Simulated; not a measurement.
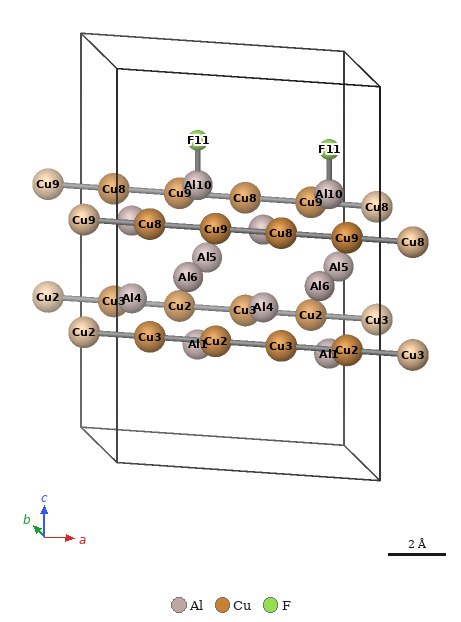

Figure 1. The structure as given in the input (ball-and-stick view of the 2 × 1 repeat of the cell, with the vacuum cut short, seen slightly off an axis; neighbours outside the cell are drawn fainter; atoms are numbered from 1 in the order of the input).

# Al$_{6}$Cu$_{4}$F: single-point calculation

System: Al$_{6}$Cu$_{4}$F (slab, 11 atoms in the cell).
Method: DFT, PBEsol, dispersion d3bjatm, plane waves, PAW, no spin polarisation.

The structure derives from an entry of the Crystallography Open Database. Figures and captions count atoms from 1; the log counts them from 0 in places.

## Input
```yaml
crystal:
  lattice:
    - [4.8278486186, 0.0, 0.0]
    - [-2.4139243093, 4.2377626272, 0.0]
    - [0.0, 0.0, 24.7748846099]
  atoms:
    - { symbol: Al, position: [0.75, 0.5, 0.3430893881] }
    - { symbol: Cu, position: [0.75, 0.0, 0.3741111669] }
    - { symbol: Cu, position: [0.25, 0.0, 0.3741111669] }
    - { symbol: Al, position: [0.25, 0.5, 0.4051329458] }
    - { symbol: Al, position: [0.9084654, 0.8169308, 0.4580759653] }
    - { symbol: Al, position: [0.5915346, 0.1830692, 0.4580759653] }
    - { symbol: Al, position: [0.25, 0.5, 0.5207911664] }
    - { symbol: Cu, position: [0.25, 0.0, 0.541975612] }
    - { symbol: Cu, position: [0.75, 0.0, 0.541975612] }
    - { symbol: Al, position: [0.75, 0.5, 0.5804631249] }
    - { symbol: F, position: [0.75, 0.5, 0.6470641333] }
basis:
  ecutwfc: 420
kpoints:
  mp_grid: { grid: [7, 7, 1] }
hamiltonian:
  xc: pbesol
  dispersion: d3bjatm
scf:
  occupations: { method: gaussian, width: 0.1 }
output:
  forces: true
  eigenvalues: true
efield:
  axis: 3
  dipole_correction: true
  ramp_width: 0.04
```

Hardware: 1 thread of AMD EPYC (Zen 3), 32 GiB of memory available, shared host.

Launched with:
```bash
dft run input.yaml --threads 1 --pin off --max-ram 2560MiB --backend cpu --events-out ev --progress --plain --runs-dir out
```

## The program's output
```
Engine: dft, x86_64-unknown-linux-gnu
Pseudopotentials: kind: paw
Pseudopotential: Al, paw, valence charge 3, recommended cutoff 420 eV (normal), Al.paw
Pseudopotential: Cu, paw, valence charge 19, recommended cutoff 420 eV (normal), Cu.paw
Pseudopotential: F, paw, valence charge 7, recommended cutoff 420 eV (normal), F.paw
Functional definition: PBEsol
  exchange = pbesol_x
  correlation = pbesol_c
Crystal: 11 atoms, lattice volume = 506.876 Å³
Basis set: ecut = 420 eV, 9877 PW (Γ), exchange–correlation on 72×72×360 points (8 copies of the dense FFT grid, shifted against one another)
Bands: 62, of which v1, the nominal top of the filled ones, is band 51 counted from 1 (50 counted from 0)
Symmetry: 4 space group operations
Space group: Cmm2 (ITA 35), of the structure as read, at distance tolerance 8.0e-5 Å
k-points: 16 of 49
Non-local potential: Al, projectors of the file, l = 0: 2, l = 1: 2, l = 2: 1
Non-local potential: Cu, projectors of the file, l = 0: 3, l = 1: 2, l = 2: 3, l = 3: 1
Non-local potential: F, projectors of the file, l = 0: 2, l = 1: 2, l = 2: 1
PAW form: soft (Blöchl's): semilocal exchange-correlation on the pseudo side does not see the compensation charge
PAW frozen core: Al, regenerated for the run's functional, and the local potential with it (the file was generated under x = pbe(κ = 0.804, μ = 0.2195149727645171), c = pbe(β = 0.06672455060314922))
PAW frozen core: Cu, regenerated for the run's functional, and the local potential with it (the file was generated under x = pbe(κ = 0.804, μ = 0.2195149727645171), c = pbe(β = 0.06672455060314922))
PAW frozen core: F, regenerated for the run's functional, and the local potential with it (the file was generated under x = pbe(κ = 0.804, μ = 0.2195149727645171), c = pbe(β = 0.06672455060314922))
PAW one-centre angular grid: Al, 110 points (default); XC on 64 Gauss nodes
PAW one-centre angular grid: Cu, 590 points (default); XC on 64 Gauss nodes
PAW one-centre angular grid: F, 110 points (default); XC on 64 Gauss nodes
Initial density: superposition of atomic densities (neutral atoms: chi_scale 0, normalization atom), corrected by the library's trained network
Initial wavefunctions: pseudopotential atomic-orbital guess
Functional: x = pbesol(κ = 0.804, μ = 0.12345679012345678), c = pbesol(β = 0.046)
SCF iter   1: F=—  HF=-30305.085673 eV  |F-HF|=—  |Δ(HF+E_count)|=         —  Δρ=4.46e-3  dr2=2.39e-1  ethr=1.77e-3  p=-0.297 e·Å  D=-1.06e-1 V/Å  ΔV_dip=2.62 eV  dr2_dipole=5.43e-2  V_vac-E_F(+/−)=6.65/4.02 eV  ⟨swp⟩=10.5  Hψ=5194  notcnv=0  defer=2
efield: sawtooth ramp at fractional position 0.9751 (placed from the atoms, in the widest stretch of the axis that holds none; the zero of the levels goes with the place), width 0.0400; the density the first Hamiltonian is built on has a dipole p = -0.297 e·Å; the dipole correction subtracts the counter field D = -1.06e-1 V/Å, which shifts the + side's vacuum level by +2.62 eV against the − side's; the planar-averaged density in the ramp window peaks in size at 1.4e-5 e/Å³
preconditioner: auto → LDOS  [metal: Δε(μ)=0.054 eV  Ē_g=6.788 eV  σ=0.100 eV  W_gap=0.28  n_scr=82 (ndim 8)  ℏωp=13.5 eV  f_vac=0.625  D(μ)=4.95/eV (n_scr^D=10)  β→1.0]
SCF iter   2: F=—  HF=-30305.107612 eV  |F-HF|=—  |Δ(HF+E_count)|=   2.19e-2  Δρ=7.79e-3  dr2=1.84e-1  ethr=2.37e-4  p=-0.347 e·Å  D=-1.24e-1 V/Å  ΔV_dip=3.07 eV  dr2_dipole=2.95e-3  V_vac-E_F(+/−)=7.33/4.26 eV  ⟨swp⟩=2.9  Hψ=2390  notcnv=0  defer=67
SCF iter   3: F=—  HF=-30305.067519 eV  |F-HF|=—  |Δ(HF+E_count)|=   4.01e-2  Δρ=1.14e-3  dr2=1.03e-2  ethr=1.82e-4  p=-0.334 e·Å  D=-1.19e-1 V/Å  ΔV_dip=2.95 eV  dr2_dipole=2.39e-3  V_vac-E_F(+/−)=7.19/4.24 eV  ⟨swp⟩=2.0  Hψ=1497  notcnv=0  defer=67
SCF iter   4: F=—  HF=-30305.066731 eV  |F-HF|=—  |Δ(HF+E_count)|=   7.87e-4  Δρ=3.82e-4  dr2=1.73e-3  ethr=1.02e-5  p=-0.327 e·Å  D=-1.17e-1 V/Å  ΔV_dip=2.89 eV  dr2_dipole=4.60e-4  V_vac-E_F(+/−)=7.15/4.26 eV  ⟨swp⟩=2.1  Hψ=1479  notcnv=0  defer=67
SCF iter   5: F=—  HF=-30305.066669 eV  |F-HF|=—  |Δ(HF+E_count)|=   6.25e-5  Δρ=1.66e-4  dr2=2.27e-4  ethr=1.72e-6  p=-0.326 e·Å  D=-1.16e-1 V/Å  ΔV_dip=2.88 eV  dr2_dipole=5.58e-5  V_vac-E_F(+/−)=7.17/4.28 eV  ⟨swp⟩=2.0  Hψ=1365  notcnv=0  defer=67
SCF iter   6: F=—  HF=-30305.066708 eV  |F-HF|=—  |Δ(HF+E_count)|=   3.89e-5  Δρ=2.00e-4  dr2=1.28e-4  ethr=2.25e-7  p=-0.324 e·Å  D=-1.16e-1 V/Å  ΔV_dip=2.87 eV  dr2_dipole=3.02e-7  V_vac-E_F(+/−)=7.16/4.29 eV  ⟨swp⟩=2.5  Hψ=1804  notcnv=0  defer=67
SCF iter   7: F=—  HF=-30305.066704 eV  |F-HF|=—  |Δ(HF+E_count)|=   4.31e-6  Δρ=3.93e-5  dr2=9.06e-6  ethr=1.26e-7  p=-0.324 e·Å  D=-1.16e-1 V/Å  ΔV_dip=2.86 eV  dr2_dipole=2.77e-7  V_vac-E_F(+/−)=7.15/4.29 eV  ⟨swp⟩=2.4  Hψ=1473  notcnv=0  defer=67
SCF iter   8: F=—  HF=-30305.066601 eV  |F-HF|=—  |Δ(HF+E_count)|=   1.02e-4  Δρ=1.55e-5  dr2=7.88e-7  ethr=8.97e-9  p=-0.323 e·Å  D=-1.15e-1 V/Å  ΔV_dip=2.86 eV  dr2_dipole=2.79e-8  V_vac-E_F(+/−)=7.15/4.29 eV  ⟨swp⟩=2.4  Hψ=1697  notcnv=0  defer=65
SCF iter   9: F=-30305.066602 eV  HF=-30305.066602 eV  |F-HF|=1.15e-7  |Δ(HF+E_count)|=   7.30e-7  Δρ=2.34e-6  dr2=3.68e-8  ethr=9.90e-11  p=-0.323 e·Å  D=-1.15e-1 V/Å  ΔV_dip=2.86 eV  dr2_dipole=4.43e-14  V_vac-E_F(+/−)=7.15/4.29 eV  ⟨swp⟩=16.3  Hψ=5816  notcnv=0
SCF 1 converged in 9 iterations: F = -30305.066602 eV  dr2 = 3.68e-8
  greatest PAW one-centre occupation: 1.000 electrons in one spin orbital (limit 2), on the Cu atom at site 2 (counted from 0), in its partial waves of l = 0
```

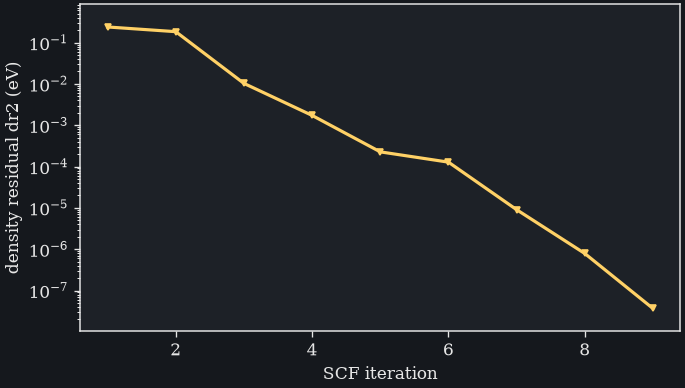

Figure 2. Convergence of the self-consistent field: density residual dr2 against the SCF iteration. The residual falls at every step.

```
SCF converged after 9 iterations
Free energy (F): -30305.066602 eV
Harris-Foulkes:  -30305.066602 eV  (|F-HF|=1.15e-7)
Internal energy: -30305.041485 eV  (E = F + TS)
E sigma→0 (E₀):  -30305.054044 eV
Entropy (-TS):   -0.025118 eV (-2.283 meV/atom)
Fermi energy:    -0.837590 eV
Dipole field:    D = -0.115448 V/Å  (p = -0.323390 e·Å, saw-weighted, corrected)
Work function:   Φ+ = 7.1500 eV   Φ− = 4.2898 eV
Levels:          The Fermi level and band energies are counted from a zero that moves with the ramp; work functions are not
--- Per-component energies (eV) ---
  E_band       = -2982.076328
  E_kinetic    = 1540.414981
  E_local      = -110006.498535  (includes V_loc(G=0)·N_el)
  E_nonlocal   = 1688.401461
  E_hartree    = 53201.488586
  E_xc         = -668.875272
  E_vxc        = -734.849689  (∫ρ·V_xc dr)
  E_paw        = -9416.338327  (= ΣΔE_a)
  E_vpaw       = -1865.776107  (= ΣTr[D̂ρ^β])
  E_aug_tail   = 0.003069  (compensation charges beyond the density's cutoff)
  E_efield     = 0.018667  (sawtooth field / dipole correction)
  E_vefield    = -6.727411  (∫n·V_field dr)
  E_ewald      = 33357.746684
  E_disp       = -2.384886  (pairwise vdW)
  E_core_change = 0.982086  (= ΣΔE_core)
  E_smearing   = -0.025118  (= −TS)
  E_closure    = -0.000000  (closes the sum)
  Σ components = -30305.066602   (vs F -30305.066602, Δ=0.00e0)
--- Forces (eV/Å), atoms counted from 1 ---
  atom   1  Al     0.00000000     0.00000000     0.67471688
  atom   2  Cu     0.00000000     0.00000000    -0.15449755
  atom   3  Cu     0.00000000    -0.00000000    -0.15449755
  atom   4  Al     0.00000000     0.00000000    -0.10675472
  atom   5  Al     0.00000000     0.00035638     0.00268471
  atom   6  Al     0.00000000    -0.00035638     0.00268471
  atom   7  Al     0.00000000     0.00000000    -0.04346131
  atom   8  Cu     0.00000000     0.00000000    -0.06560659
  atom   9  Cu     0.00000000     0.00000000    -0.06560659
  atom  10  Al     0.00000000     0.00000000    -0.07511823
  atom  11  F      0.00000000     0.00000000    -0.01458383
  max |Σ_I F_I| component: 4.01e-5 eV/Å
--- Band table (eV; the first three rows and the last of 16) ---
  k-point 0: bands = ["-113.8555", "-113.8453", "-113.8044", "-113.7942", "-71.4404", "-71.4208", "-71.4015", "-71.3806", "-71.3688", "-71.3674", "-71.3151", "-71.3053", "-71.3032", "-71.2614", "-71.2547", "-71.2448", "-23.5210", "-11.0176", "-9.3011", "-6.9543", "-5.9483", "-5.7365", "-5.6002", "-5.5488", "-5.4410", "-5.4074", "-5.1324", "-4.9023", "-4.7307", "-4.7191", "-4.5164", "-4.5156", "-4.4815", "-4.4435", "-4.2120", "-4.2046", "-4.1959", "-4.1557", "-3.7827", "-3.6820", "-3.6384", "-3.5713", "-3.5184", "-2.8210", "-2.7446", "-2.7359", "-2.2062", "-1.9521", "-1.7724", "-1.6580", "-1.3968", "-1.2948", "-1.1011", "0.6747", "1.0917", "1.4985", "1.5058", "1.5463", "2.3728", "2.7722", "3.0507", "3.3790"]
  k-point 1: bands = ["-113.8555", "-113.8453", "-113.8044", "-113.7942", "-71.4404", "-71.4208", "-71.4015", "-71.3806", "-71.3688", "-71.3674", "-71.3151", "-71.3053", "-71.3032", "-71.2614", "-71.2547", "-71.2448", "-23.5208", "-10.8494", "-9.1303", "-6.8615", "-5.9409", "-5.8957", "-5.7210", "-5.5677", "-5.4782", "-5.3961", "-5.1368", "-5.0841", "-4.8513", "-4.7737", "-4.7162", "-4.5790", "-4.5002", "-4.3846", "-4.3267", "-4.2774", "-4.1703", "-4.0248", "-3.8433", "-3.7337", "-3.6847", "-3.6399", "-3.5691", "-3.5176", "-2.9568", "-2.7238", "-2.5162", "-2.4127", "-1.6222", "-1.4673", "-1.0665", "-0.9566", "-0.4148", "0.7928", "1.3508", "1.4027", "1.8141", "1.9316", "2.4247", "2.5991", "3.4257", "3.5716"]
  k-point 2: bands = ["-113.8555", "-113.8453", "-113.8044", "-113.7942", "-71.4404", "-71.4208", "-71.4015", "-71.3807", "-71.3688", "-71.3674", "-71.3151", "-71.3053", "-71.3032", "-71.2614", "-71.2547", "-71.2448", "-23.5201", "-10.3491", "-8.6262", "-7.1532", "-6.5007", "-5.9853", "-5.7487", "-5.6984", "-5.4392", "-5.3687", "-5.2941", "-5.2208", "-5.0997", "-4.8338", "-4.8267", "-4.7280", "-4.5435", "-4.4846", "-4.4249", "-4.3865", "-4.2644", "-4.1602", "-4.0566", "-3.8900", "-3.7028", "-3.6886", "-3.6430", "-3.5679", "-3.5170", "-3.3455", "-2.3997", "-2.3043", "-1.9447", "-1.4668", "-1.1733", "-0.1787", "0.2732", "0.9105", "1.4309", "2.1482", "2.2640", "2.6589", "3.0369", "3.4603", "3.5526", "3.9181"]
  k-point 15: bands = ["-113.8515", "-113.8493", "-113.8004", "-113.7982", "-71.4297", "-71.4261", "-71.3751", "-71.3728", "-71.3664", "-71.3439", "-71.3272", "-71.3113", "-71.3091", "-71.3034", "-71.2509", "-71.2487", "-23.5197", "-9.8280", "-8.1297", "-7.6298", "-6.7418", "-6.3749", "-6.1816", "-5.4973", "-5.1372", "-4.9626", "-4.9312", "-4.9012", "-4.8281", "-4.7516", "-4.7207", "-4.6602", "-4.5710", "-4.4934", "-4.4310", "-4.3867", "-4.3799", "-4.3579", "-4.2881", "-4.2269", "-4.2156", "-4.1993", "-4.0829", "-4.0295", "-3.8599", "-3.4470", "-3.2710", "-2.0244", "-1.8590", "-1.3061", "-0.7682", "-0.3740", "-0.0308", "1.0384", "1.8437", "2.4795", "2.5998", "2.7535", "3.7547", "4.1445", "4.3470", "4.4911"]
```

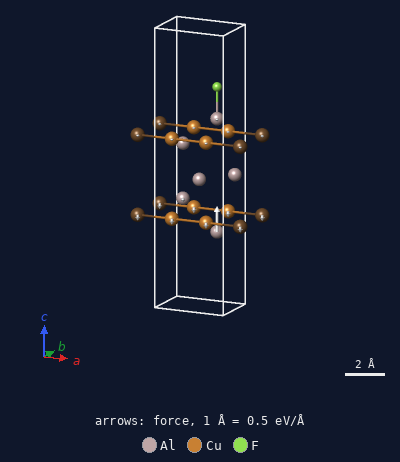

Figure 3. Forces on the atoms as white arrows (ball-and-stick view of the cell of the calculation, with the vacuum cut short, seen slightly off an axis; neighbours outside the cell are drawn fainter); the smallest are left out. The largest act on Al1 (0.67 eV/Å). Atoms are counted from 1 in the order of the input and aren't labelled in the picture. The geometry is not a stationary point of this energy.

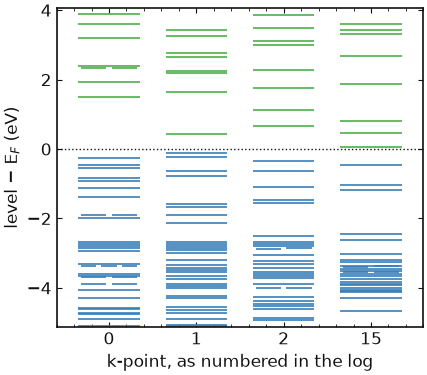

Figure 4. Kohn–Sham levels near the Fermi level (dotted) at the few k-points that the log prints; levels within 0.02 eV of each other stand side by side. The system is metallic on the full mesh.

## Results in brief

| quantity | value |
| --- | --- |
| outcome | converged |
| electrons treated | 101 |
| free energy | −30305.0666 eV |
| Fermi energy | −0.838 eV |
| gap on the k-point mesh | none (metallic) |
| largest force (length of the vector) | 0.675 eV/Å |
| wall time | 44 s |
| peak memory | 0.85 GiB |

## Notes

Settings chosen away from the usual ones: hamiltonian.dispersion set to d3bjatm. The run has no spin polarisation, so a magnetic state may lie lower.
